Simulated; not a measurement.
# CrSbO4: the spin model worked by hand

Given the computed couplings of CrSbO4, work out by hand what they imply, and check the program's own numbers.

Calculated with an electronic-structure code; LDA with U = 3.5 eV on Cr d; plane-wave spin-polarised DFT, collinear, default PAW files, exchange couplings from one run's states.

In doubt: couplings from runs with rigid moments are approximate, which bears on exchange couplings and what follows from them.

## (1) The structure

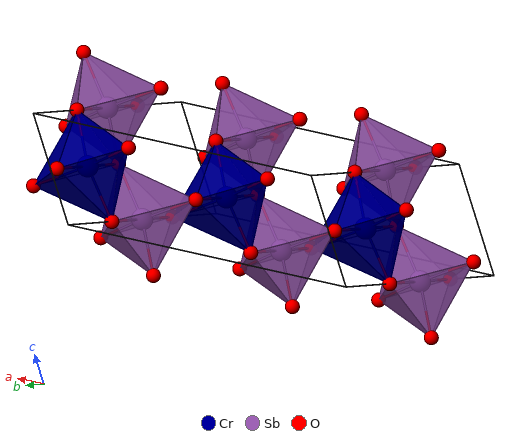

The starting structure, seen from a free direction (chromium blue, antimony purple, oxygen red). Some periodic images of atoms are drawn too.

## (2) The couplings

input.yaml reads:

```yaml
crystal:
  lattice:
    - [-3.9671169922, 3.9671169922, 9.6824801768]
    - [0.0, 0.0, 9.6824801768]
    - [0.0, 3.9671169922, 0.0]
  atoms:
    - { symbol: Cr, position: [0.5, 0.75, 0.5], spin: 2.5 }
    - { symbol: Cr, position: [0.0, 0.75, 0.5], spin: -2.5 }
    - { symbol: Sb, position: [0.0, 0.5, 0.0] }
    - { symbol: Sb, position: [0.5, 0.5, 0.0] }
    - { symbol: O, position: [0.5, 0.5417605, 0.5] }
    - { symbol: O, position: [0.0, 0.5417605, 0.5] }
    - { symbol: O, position: [0.0, 0.7046895, 0.0] }
    - { symbol: O, position: [0.5, 0.7046895, 0.0] }
    - { symbol: O, position: [0.5, 0.9582395, 0.5] }
    - { symbol: O, position: [0.0, 0.9582395, 0.5] }
    - { symbol: O, position: [0.0, 0.2953105, 0.0] }
    - { symbol: O, position: [0.5, 0.2953105, 0.0] }
magnetization:
  spin_polarized: true
kpoints:
  mp_grid: { grid: [4, 8, 8] }
  band_path:
    path:
      - [0.0, 0.0, 0.0]
      - [0.5, 0.0, 0.5]
      - [0.0, 0.0, 0.5]
      - [0.0, 0.0, 0.0]
      - [0.5, 0.5, 0.0]
      - [1.0, 0.5, 0.5]
      - [0.5, 0.5, 0.5]
    npoints: 11
hamiltonian:
  xc: lda
  hubbard:
    sites: [{ species: Cr, l: d, u_eff: 3.5, starting_ns: occupation_matrices }]
    projectors: ortho-atomic
scf:
  occupations: { method: fermi_dirac, width: 0.1 }
  lower_state_search: "off"
output:
  write_bands: true
  eigenstates:
    nscf_kmesh: { grid: [4, 8, 8] }
    top_band: c106
    exchange_couplings: { magnetic: [{ species: Cr }], moments: constrained }
checkpoint:
  read: ground.run
```

Command:

```console
dft run input.yaml --threads 4 --pin off --max-ram 8192MiB --backend cpu --events-out ev --progress --plain --runs-dir out
```

Numbers of over 12 decimals in the logs are rounded to 6 here.

Output:

```text
[...]
k-point 0 ↑: bands = [... 49 lower, 6.4061, 6.4061, 7.3970, 7.3970, 8.8059, 8.8561, 9.8929, 9.9018, ... 11 higher]
  k-point 1 ↑: bands = [... 49 lower, 6.4090, 6.5349, 7.0643, 7.1497, 9.3591, 9.3840, 10.0979, 10.1614, ... 11 higher]
  k-point 2 ↑: bands = [... 49 lower, 6.5234, 6.6847, 6.7599, 7.2249, 10.1916, 10.3786, 10.5730, 10.5942, ... 11 higher]
  k-point 38 ↓: bands = [... 49 lower, 6.6591, 6.7856, 6.7856, 7.7535, 10.5495, 11.0159, 11.3166, 11.3166, ... 11 higher]
Occupation matrices written to <dir>
[key lines of the parts left out:]
SCF converged after 12 iterations
Magnetization: 0.0000 μB (53.0000 up, 53.0000 down)
Free energy (F): -23753.620432 eV
Fermi energy:    8.321015 eV
```

Wall time 12 min (4 threads of Arm Neoverse V1, shared host); peak memory 2.9 GiB; 48 min of CPU time.

This run about the antiferromagnetic state, at constrained moments, gave the couplings below. The convention is E = −Σ J_ij e_i·e_j over ordered pairs of unit vectors, so every pair counts twice and J > 0 favours parallel moments. The Cr atoms that carry the moments see the same couplings, so one of them stands for all; s is +1 for neighbours whose moment is parallel in this state and −1 for opposed ones.

| distance (Å) | neighbours z | s | J (meV) |
| --- | --- | --- | --- |
| 3.97 | 4 | +1 | 2.29 |
| 5.60 | 8 | -1 | -0.0395 |
| 5.61 | 4 | +1 | -0.104 |
| 7.92 | 16 | -1 | 0.0157 |
| 7.93 | 4 | +1 | -0.118 |

Shells beyond 7.93 Å are left out: from this cut on the running sum stays, over the next shells, within 2.5 % of the sum out to 11.2 Å, so closeness to the program's value is partly built in; the exercise shows the formula.

## (3) The molecular field

In mean field each spin sees h = 2 J₀ m along its own direction, with J₀ = Σ z s J (the 2 comes from counting each pair twice). For classical unit spins m = coth x − 1/x with x = h/k_BT, which is x/3 for small x, so order sets in at k_BT = 2 J₀/3.

| distance (Å) | z × s × J | term (meV) | running J₀ (meV) | 2 J₀/3k_B (K) |
| --- | --- | --- | --- | --- |
| 3.97 | 4 × (+1) × (2.29) | 9.16 | 9.16 | 70.9 |
| 5.60 | 8 × (-1) × (-0.0395) | 0.316 | 9.48 | 73.3 |
| 5.61 | 4 × (+1) × (-0.104) | -0.416 | 9.06 | 70.1 |
| 7.92 | 16 × (-1) × (0.0157) | -0.251 | 8.81 | 68.2 |
| 7.93 | 4 × (+1) × (-0.118) | -0.472 | 8.34 | 64.5 |

With k_B = 0.08617 meV/K: T = 2 × 8.337 / (3 × 0.08617) = 64.5 K. The program, summing all shells, gives 64.6 K.

## (4) A check against total energies

The energy of a collinear order is −Σ z s J a spin, with the signs s of that order. Summed by program over every pair out to 11.2 Å, against the free energies of self-consistent runs at a smearing of 0.1 eV (meV a magnetic atom, above «antiferro q=(1/2,1/2,1/2) +−»; q in fractions of the reciprocal vectors of the smallest cell):

| typed order | from the couplings | self-consistent | largest moment (μB) |
| --- | --- | --- | --- |
| ferro + | 0.138 | 0.128 | 2.49 |
| antiferro q=(0,1/2,0) +− | 8.40 | 8.51 | 2.47 |
| antiferro q=(0,0,1/2) +− | 18.4 | 18.9 | 2.45 |

## (5) What came out

```yaml
j0_from_the_table: 8.34 meV
mean_field_temperature_by_hand: 64.5 K
mean_field_temperature_of_the_program: 64.6 K
```

The table gives J₀ = 8.34 meV and a mean-field temperature of 64.5 K, 0.15 % from the program's value. Summed by distance, the neighbours at 3.97 Å support the order most, with 9.16 meV. The negative terms, 3 of 5, work against the order and lower J₀ by 1.14 meV together. The couplings miss the energies of the other orders by up to 8 %; leaving out the last 1 Å of pairs moves the sums by under 0.01 meV. Fluctuations lower the estimate: 22.4 K by Tyablikov, against 64.6 K in mean field.

To bear in mind: In sibling runs with other settings (the kind of rotation and strain; 6 of 6 at rigid moments) the mean-field temperature, where this order stays the lowest by its couplings, runs from 37.0 to 51.1 K; it is not, or not firmly, in 3 (rigid moments, uniaxial strain +2 % (along the conventional c) and uniaxial strain +4 % (along the conventional c)). This exercise is set only for crystals whose listed pairs give the program's mean-field value within 4 %, so that agreement is no test of the method. Temperatures are for classical spins of fixed length. The cell is a computed entry of a database, at its computed volume; whether it is the phase that this substance takes at low temperature was not checked, so the results belong to this structure alone. Left out of this account: 3 Monte Carlo runs that failed a check (kept pairs that miss the full mean field or do not join the spins in all directions, a cold end out of equilibrium, or a doubtful anisotropy). The program's own search for lower states was off in the run that this rests on.

[Logs and program files are shortened in this print: banners, set-up blocks, solver, clock and traceback lines can be left out without a mark of their own.]

[Logs are printed without paths, hosts, clocks, repeated set-up lines and the standing remarks that a program may print on its own settings, such as how far it seeks lower states.]

[Hosts, paths, dates, database ids (printed as entryN), source tags and the programs' standing remarks are cut or masked in the printed files.]

[Where a cell is said to come from a database of computed structures, the database is the Materials Project.]
